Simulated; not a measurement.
```cif
data_structure
_symmetry_space_group_name_H-M 'P 1'
_symmetry_Int_Tables_number 1
_cell_length_a 9.6599
_cell_length_b 11.4181
_cell_length_c 4.9018
_cell_angle_alpha 90.000
_cell_angle_beta 90.621
_cell_angle_gamma 90.000
_cell_volume 540.63
loop_
_atom_site_label
_atom_site_type_symbol
_atom_site_fract_x
_atom_site_fract_y
_atom_site_fract_z
_atom_site_occupancy
Li1 Li 0.00000 0.83841 0.25000 1
Li2 Li 0.50000 0.33841 0.25000 1
Li3 Li 0.00000 0.16159 0.75000 1
Li4 Li 0.50000 0.66159 0.75000 1
Fe1 Fe 0.00000 0.66405 0.75000 1
Fe2 Fe 0.50000 0.16405 0.75000 1
Fe3 Fe 0.00000 0.33595 0.25000 1
Fe4 Fe 0.50000 0.83595 0.25000 1
W1 W 0.24598 0.09182 0.24647 1
W2 W 0.74598 0.59182 0.24647 1
W3 W 0.25402 0.59182 0.25353 1
W4 W 0.75402 0.09182 0.25353 1
W5 W 0.25402 0.40818 0.75353 1
W6 W 0.75402 0.90818 0.75353 1
W7 W 0.24598 0.90818 0.74647 1
W8 W 0.74598 0.40818 0.74647 1
O1 O 0.36391 0.05906 0.92659 1
O2 O 0.86391 0.55906 0.92659 1
O3 O 0.13609 0.55906 0.57341 1
O4 O 0.63609 0.05906 0.57341 1
O5 O 0.13609 0.44094 0.07341 1
O6 O 0.63609 0.94094 0.07341 1
O7 O 0.36391 0.94094 0.42659 1
O8 O 0.86391 0.44094 0.42659 1
O9 O 0.37997 0.18291 0.41302 1
O10 O 0.87997 0.68291 0.41302 1
O11 O 0.12003 0.68291 0.08698 1
O12 O 0.62003 0.18291 0.08698 1
O13 O 0.12003 0.31709 0.58698 1
O14 O 0.62003 0.81709 0.58698 1
O15 O 0.37997 0.81709 0.91302 1
O16 O 0.87997 0.31709 0.91302 1
O17 O 0.14407 0.04960 0.55864 1
O18 O 0.64407 0.54960 0.55864 1
O19 O 0.35593 0.54960 0.94136 1
O20 O 0.85593 0.04960 0.94136 1
O21 O 0.35593 0.45040 0.44136 1
O22 O 0.85593 0.95040 0.44136 1
O23 O 0.14407 0.95040 0.05864 1
O24 O 0.64407 0.45040 0.05864 1
O25 O 0.12113 0.19379 0.10198 1
O26 O 0.62113 0.69379 0.10198 1
O27 O 0.37887 0.69379 0.39802 1
O28 O 0.87887 0.19379 0.39802 1
O29 O 0.37887 0.30621 0.89802 1
O30 O 0.87887 0.80621 0.89802 1
O31 O 0.12113 0.80621 0.60198 1
O32 O 0.62113 0.30621 0.60198 1
```

Space group C2/c; not relaxed (largest force 1.0 eV/Å); computed pressure about −5 GPa in this cell; the SCF solution may not be the lowest one; the program warned that another magnetic order may lie lower; spin-polarised.

All numbers below come from an electronic-structure code, DFT, PBE, plane-wave PAW, default files, scalar-relativistic.

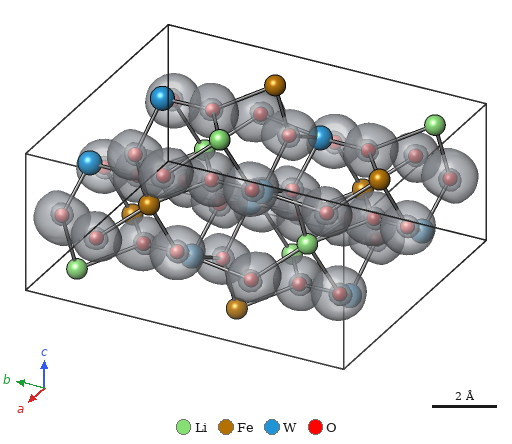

LiFeW₂O₈. Isosurface of the ELF at 0.7 (grey), seen at an oblique angle. Only the valence region is drawn (cores and ρ < 0.01 e/Å³ removed). Sticks mark near contacts.

> Identify the bonds, lone pairs and shells in this picture.

At this value the surface marks out 32 regions wrapped around O (the valence shell of each), counted in one cell of 48 atoms. Any copies at cell faces, edges or corners count once. Profiles from the grid: W–O (1.81 Å): the ELF peaks at about 0.80 in the valence shell of O, 0.5 Å from its nucleus, and drops to about 0.30 between the two atoms. Fe–O (1.98 Å): the ELF peaks at about 0.85 in the valence shell of O, 0.6 Å from its nucleus, and is about 0.20 at the midpoint: no shared electron pair shows on this line.

The run behind this (24 atoms in its input) took 39 s of wall time on 4 threads (processor not recorded). Launch command: `dft run input.yaml --threads 4 --pin off --max-ram 8192MiB --backend cpu --events-out ev --progress --plain --runs-dir out`. The program was a development build.
